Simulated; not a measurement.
# Sensitivity of the G0W0 gap of NaTaO3 (Pnma)

A base run on NaTaO3 (Pnma), then changed inputs.

Calculated with an electronic-structure code; G0W0 on LDA, plane waves, PAW.

### 1. The structure

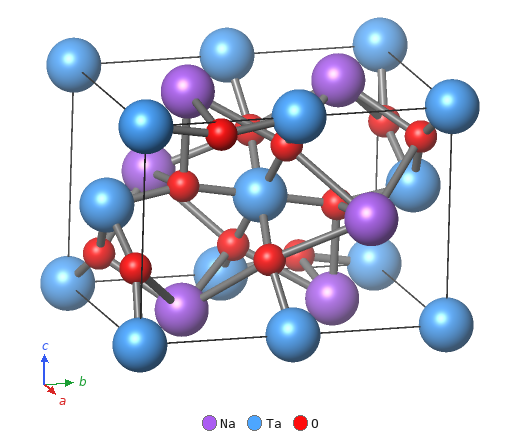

Start, viewed slightly off an axis; sodium purple, tantalum blue, oxygen red. Bonds to atoms that aren't drawn are left out. Some periodic images of atoms are drawn too.

The cell and positions come from the Crystallography Open Database and are kept as given unless a step says otherwise. Spin-orbit coupling is left out unless a step names it. The default PAW set here is soft_2. Its files were made with PBE.

### 2. The base run: 2×2×2 mesh, 456 empty bands, screening to 90 eV, plasmon pole

Now the one-shot GW correction: screening in the RPA, then the self-energy of the levels asked for.

Contents of input.yaml:

```yaml
crystal:
  lattice:
    - [5.5212, 0.0, 0.0]
    - [0.0, 7.789, 0.0]
    - [0.0, 0.0, 5.4768]
  atoms:
    - { symbol: Na, position: [0.518, 0.25, 0.0023] }
    - { symbol: Na, position: [0.482, 0.75, 0.9977] }
    - { symbol: Na, position: [0.982, 0.75, 0.5023] }
    - { symbol: Na, position: [0.018, 0.25, 0.4977] }
    - { symbol: Ta, position: [0.0, 0.0, 0.0] }
    - { symbol: Ta, position: [0.0, 0.5, 0.0] }
    - { symbol: Ta, position: [0.5, 0.0, 0.5] }
    - { symbol: Ta, position: [0.5, 0.5, 0.5] }
    - { symbol: O, position: [0.9899, 0.25, 0.9384] }
    - { symbol: O, position: [0.0101, 0.75, 0.0616] }
    - { symbol: O, position: [0.5101, 0.75, 0.4384] }
    - { symbol: O, position: [0.4899, 0.25, 0.5616] }
    - { symbol: O, position: [0.2845, 0.031, 0.2143] }
    - { symbol: O, position: [0.7155, 0.531, 0.7857] }
    - { symbol: O, position: [0.2155, 0.969, 0.7143] }
    - { symbol: O, position: [0.7845, 0.469, 0.2857] }
    - { symbol: O, position: [0.7155, 0.969, 0.7857] }
    - { symbol: O, position: [0.2845, 0.469, 0.2143] }
    - { symbol: O, position: [0.7845, 0.031, 0.2857] }
    - { symbol: O, position: [0.2155, 0.531, 0.7143] }
kpoints:
  mp_grid: { grid: [2, 2, 2] }
hamiltonian:
  xc: lda
scf:
  occupations: { method: fixed }
gw:
  n_empty_bands: 456
  ecut_chi: 90
  qp_bands: [v4, c4]
  qp_kpoints: band_edges
  screening: { model: godby_needs }
```

Run with:

```console
dft run input.yaml --threads 24 --pin off --max-ram 82944MiB --backend cuda --events-out ev --progress --plain --runs-dir out --devices 1 --max-vram 78GiB
```

Numbers of over 12 decimals in the logs are rounded to 6 here.

The program printed:

```text
GPUs: using 1 of 1 available (devices: 1).
Engine: dft, aarch64-unknown-linux-gnu
Pseudopotentials: kind: paw
Pseudopotential: Na, paw, valence charge 9, recommended cutoff 420 eV (normal), Na.paw
Pseudopotential: Ta, paw, valence charge 13, recommended cutoff 420 eV (normal), Ta.paw
Pseudopotential: O, paw, valence charge 6, recommended cutoff 420 eV (normal), O.paw
Functional definition: SPW92
  exchange = slater_x
  correlation = pw_c
[...]
Crystal: 20 atoms, lattice volume = 235.528 Å³
Basis set: ecut = 420 eV, 4555 PW (Γ)
Bands: 100, of which v1, the nominal top of the filled ones, is band 80 counted from 1 (79 counted from 0)
Symmetry: 8 space group operations
Space group: Pnma (ITA 62), of the structure as read, at distance tolerance 6.2e-5 Å
k-points: 8
Non-local potential: Na, projectors of the file, l = 0: 3, l = 1: 2, l = 2: 1
Non-local potential: Ta, projectors of the file, l = 0: 3, l = 1: 2, l = 2: 2, l = 3: 1
Non-local potential: O, projectors of the file, l = 0: 2, l = 1: 2, l = 2: 1
PAW form: soft (Blöchl's): semilocal exchange-correlation on the pseudo side does not see the compensation charge
PAW frozen core: Na, regenerated for the run's functional, and the local potential with it (the file was generated under x = pbe(κ = 0.804, μ = 0.219515), c = pbe(β = 0.066725))
PAW frozen core: Ta, regenerated for the run's functional, and the local potential with it (the file was generated under x = pbe(κ = 0.804, μ = 0.219515), c = pbe(β = 0.066725))
PAW frozen core: O, regenerated for the run's functional, and the local potential with it (the file was generated under x = pbe(κ = 0.804, μ = 0.219515), c = pbe(β = 0.066725))
PAW one-centre angular grid: Na, 110 points (default); XC on 64 Gauss nodes
PAW one-centre angular grid: Ta, 590 points (default); XC on 64 Gauss nodes
PAW one-centre angular grid: O, 110 points (default); XC on 64 Gauss nodes
Initial density: superposition of atomic densities (neutral atoms: chi_scale 0, normalization atom), corrected by the library's trained network
Initial wavefunctions: pseudopotential atomic-orbital guess
[...]
Functional: x = slater, c = lda
SCF iter   1: F=—  HF=-51284.005589 eV  |F-HF|=—  |Δ(HF+E_count)|=         —  Δρ=1.86e-2  dr2=7.44e-1  ethr=1.77e-3  ⟨swp⟩=4.6  Hψ=2744  notcnv=0  defer=134
preconditioner: auto → Resta (q_TF=auto, 2.558 Å⁻¹)  ε∞=4.1  [insulator: Δε(μ)=2.254 eV  Ē_g=15.074 eV  n_scr=62 (ndim 8)  ℏωp=26.5 eV  f_vac=0.021  ε∞_Penn≈4.1]
SCF iter   2: F=—  HF=-51283.823895 eV  |F-HF|=—  |Δ(HF+E_count)|=   1.82e-1  Δρ=5.86e-3  dr2=4.02e-2  ethr=4.65e-4  ⟨swp⟩=2.0  Hψ=1271  notcnv=0  defer=134
SCF iter   3: F=—  HF=-51283.812680 eV  |F-HF|=—  |Δ(HF+E_count)|=   1.12e-2  Δρ=2.12e-3  dr2=6.76e-3  ethr=2.52e-5  ⟨swp⟩=2.0  Hψ=1097  notcnv=0  defer=138
SCF iter   4: F=—  HF=-51283.810768 eV  |F-HF|=—  |Δ(HF+E_count)|=   1.91e-3  Δρ=5.42e-4  dr2=5.55e-4  ethr=4.22e-6  ⟨swp⟩=2.2  Hψ=1029  notcnv=0  defer=140
SCF iter   5: F=—  HF=-51283.810664 eV  |F-HF|=—  |Δ(HF+E_count)|=   1.04e-4  Δρ=2.17e-4  dr2=9.86e-5  ethr=3.47e-7  ⟨swp⟩=2.2  Hψ=1122  notcnv=0  defer=100
SCF iter   6: F=—  HF=-51283.810649 eV  |F-HF|=—  |Δ(HF+E_count)|=   1.57e-5  Δρ=7.96e-5  dr2=1.50e-5  ethr=6.16e-8  ⟨swp⟩=2.0  Hψ=1074  notcnv=0  defer=100
SCF iter   7: F=—  HF=-51283.810646 eV  |F-HF|=—  |Δ(HF+E_count)|=   2.16e-6  Δρ=1.83e-5  dr2=9.81e-7  ethr=9.40e-9  ⟨swp⟩=2.1  Hψ=1038  notcnv=0  defer=100
SCF iter   8: F=-51283.810646 eV  HF=-51283.810646 eV  |F-HF|=6.48e-9  |Δ(HF+E_count)|=   2.28e-7  Δρ=2.21e-6  dr2=1.58e-8  ethr=6.25e-11  ⟨swp⟩=10.9  Hψ=3271  notcnv=0
SCF 1 converged in 8 iterations: F = -51283.810646 eV  dr2 = 1.58e-8
[...]
NSCF: frozen V_eff on 8 k-points
[...]
SCF converged after 8 iterations
[...]
0    84     10.2408   -12.9687    -4.7346   -19.0141  0.8202    11.5604    11.5517  root
     1    77      7.0684   -25.6056     4.8894   -20.4601  0.7766     6.8118     6.8122  root
     1    78      7.0684   -25.6056     4.8894   -20.4601  0.7766     6.8118     6.8122  root
     1    79      7.2104   -25.5550     4.8183   -20.5261  0.7764     6.9996     6.9999  root
     1    80      7.2104   -25.5550     4.8183   -20.5261  0.7764     6.9996     6.9999  root
     1    81     11.5365   -14.5195    -4.4030   -20.3236  0.8120    12.9417    12.9377  root
     1    82     11.5365   -14.5195    -4.4030   -20.3236  0.8120    12.9417    12.9377  root
     1    83     11.5655   -14.6885    -4.3316   -20.4261  0.8107    12.9753    12.9715  root
[...]
7    81     11.5375   -14.6029    -4.3896   -20.3941  0.8116    12.9451    12.9390  root
     7    82     11.5375   -14.6029    -4.3896   -20.3941  0.8116    12.9451    12.9390  root
     7    83     11.5375   -14.6029    -4.3896   -20.3941  0.8116    12.9451    12.9390  root
     7    84     11.5375   -14.6029    -4.3896   -20.3941  0.8116    12.9451    12.9390  root
```

The job ended after 5.3 s (1 × NVIDIA GB200 (shared by 2 runs) with 24 threads of Arm Neoverse V2, shared host; peak memory 1.9 GiB).

This step gave:

| Item | Value |
| --- | --- |
| bands summed | 536 |
| plasmon-pole fit frequency | 30.61 eV |
| RPA ε∞ on this mesh (eigenvalues) | 5.661, 6.187, 6.473 |
| plane waves in the screening matrix | 477 |
| q-points in the mesh | 8 |
| G0W0 gap on the mesh | 3.965 eV |
| k of the valence top | 0, 0, 0 |
| k of the conduction bottom | 0, 0, 0 |
| starting gap on the mesh | 2.554 eV |
| Z at the valence top | 0.7756 |
| Z at the conduction bottom | 0.8229 |
| least direct G0W0 gap on the computed points | 3.965 eV |

The gap on the mesh goes from 2.55 eV to 3.96 eV, a correction of +1.41 eV. Between the two edge states, bare exchange in place of the xc potential would open the gap by 10.79 eV, and correlation takes back 9.38 eV.

### 3. Variant: plasmon pole at a typed frequency

input.yaml, as its differences from that of step 2:

```diff
@@ -33,4 +33,4 @@
 gw:
-  n_empty_bands: 456
-  ecut_chi: 90
+  n_empty_bands: 534
+  ecut_chi: 100
   qp_bands: [v4, c4]
@@ -38 +38,2 @@
   screening: { model: godby_needs }
+  plasmon_pole_fit_frequency: 5
```

The program printed:

```text
GPUs: using 1 of 1 available (devices: 1).
[...]
Crystal: 20 atoms, lattice volume = 235.528 Å³
Basis set: ecut = 420 eV, 4555 PW (Γ)
Bands: 100, of which v1, the nominal top of the filled ones, is band 80 counted from 1 (79 counted from 0)
[... 1 set-up line as in the run before ...]
[...]
k-points: 8
[...]
SCF iter   1: F=—  HF=-51284.005589 eV  |F-HF|=—  |Δ(HF+E_count)|=         —  Δρ=1.86e-2  dr2=7.44e-1  ethr=1.77e-3  ⟨swp⟩=4.6  Hψ=2744  notcnv=0  defer=134
[...]
SCF iter   8: F=-51283.810646 eV  HF=-51283.810646 eV  |F-HF|=6.48e-9  |Δ(HF+E_count)|=   2.28e-7  Δρ=2.21e-6  dr2=1.58e-8  ethr=6.25e-11  ⟨swp⟩=10.9  Hψ=3271  notcnv=0
SCF 1 converged in 8 iterations: F = -51283.810646 eV  dr2 = 1.58e-8
[...]
NSCF: frozen V_eff on 8 k-points
[...]
SCF converged after 8 iterations
[...]
0    84     10.2408   -12.9687    -4.6775   -19.0141  0.7697    11.6310    11.6087  root
     1    77      7.0684   -25.6056     5.0063   -20.4601  0.7098     6.9288     6.9291  root
     1    78      7.0684   -25.6056     5.0063   -20.4601  0.7098     6.9288     6.9291  root
     1    79      7.2104   -25.5550     4.9236   -20.5261  0.7092     7.1050     7.1052  root
     1    80      7.2104   -25.5550     4.9236   -20.5261  0.7092     7.1050     7.1052  root
     1    81     11.5365   -14.5195    -4.4416   -20.3236  0.7524    12.9262    12.8990  root
     1    82     11.5365   -14.5195    -4.4416   -20.3236  0.7524    12.9262    12.8990  root
     1    83     11.5655   -14.6885    -4.3775   -20.4261  0.7512    12.9532    12.9257  root
[...]
2    77      7.1071   -25.4153     4.8953   -20.4118  0.7087     6.9987     6.9988  root *
     2    78      7.1071   -25.4153     4.8953   -20.4118  0.7087     6.9987     6.9988  root *
     2    79      7.4640   -25.9292     4.9944   -20.8319  0.7113     7.3610     7.3612  root *
     2    80      7.4640   -25.9292     4.9944   -20.8319  0.7113     7.3610     7.3612  root *
     2    81     10.1837   -12.8632    -4.6796   -18.9125  0.7695    11.5756    11.5533  root *
     2    82     10.1837   -12.8632    -4.6796   -18.9125  0.7695    11.5756    11.5533  root *
     2    83     11.4555   -14.3898    -4.3812   -20.1301  0.7639    12.8486    12.8146  root *
     2    84     11.4555   -14.3898    -4.3812   -20.1301  0.7639    12.8486    12.8146  root *
[...]
7    77      7.1045   -25.4871     4.9227   -20.4530  0.7086     6.9929     6.9931  root
     7    78      7.1045   -25.4871     4.9227   -20.4530  0.7086     6.9929     6.9931  root
     7    79      7.1045   -25.4871     4.9227   -20.4530  0.7086     6.9929     6.9931  root
     7    80      7.1045   -25.4871     4.9227   -20.4530  0.7086     6.9929     6.9931  root
     7    81     11.5375   -14.6029    -4.4225   -20.3941  0.7953    13.0132    12.9061  root ?
     7    82     11.5375   -14.6029    -4.4225   -20.3941  0.7953    13.0132    12.9061  root ?
     7    83     11.5375   -14.6029    -4.4225   -20.3941  0.7953    13.0132    12.9061  root ?
     7    84     11.5375   -14.6029    -4.4225   -20.3941  0.7953    13.0132    12.9061  root ?
```

It took 5.7 s on 1 × NVIDIA GB200 (shared by 2 runs) with 24 threads; peak memory 2 GiB.

The G0W0 gap on the mesh is 3.958 eV.

Against the base:

```tsv
setting	base	variant
empty bands	456	534
screening cutoff (eV)	90	100
plasmon pole fit frequency	-	5
```

```tsv
quantity	variant	base
starting gap on the mesh	2.554	2.554
G0W0 gap on the mesh	3.958	3.965
least direct G0W0 gap on the computed points	3.958	3.965
Z at the valence top	0.710	0.776
Z at the conduction bottom	0.771	0.823
```

### 4. Summary of results

| Item | Value |
| --- | --- |
| base | 3.96 eV, 5.3 s |
| plasmon pole at a typed frequency | 3.96 eV, 5.7 s |

In words: Plasmon pole at a typed frequency: the gap moves by −0.01 eV. The variant differs from the base in empty bands, screening cutoff and plasmon pole fit frequency together, so the change can't be laid to one of them. All runs here use a coarse mesh and modest cutoffs; they test settings and are not final values. The 2×2×2 mesh is coarse for this cell (its supercell is 11 Å along the shortest edge). The RPA ε∞ on it, from the LDA start, is 5.66, 6.19 and 6.47; such meshes misread the long-range screening, most where the gap is narrow. The many-body steps are scalar-relativistic: spin-orbit coupling is not in them.

[Paths, hosts, dates, memory and timing lines, banners, echoed tables and standing remarks are left out of the program output.]

[Logs are printed without paths, hosts, clocks, repeated set-up lines and the standing remarks that a program may print on its own settings, such as how far it seeks lower states.]

[Runs of the session that timed out or met a known fault of the program may be left out.]

[Cells called generated may have been cut or substituted from an entry of the Crystallography Open Database or the Materials Project.]

[Hosts, paths, dates, database ids (printed as entryN), source tags and the programs' standing remarks are cut or masked in the printed files.]
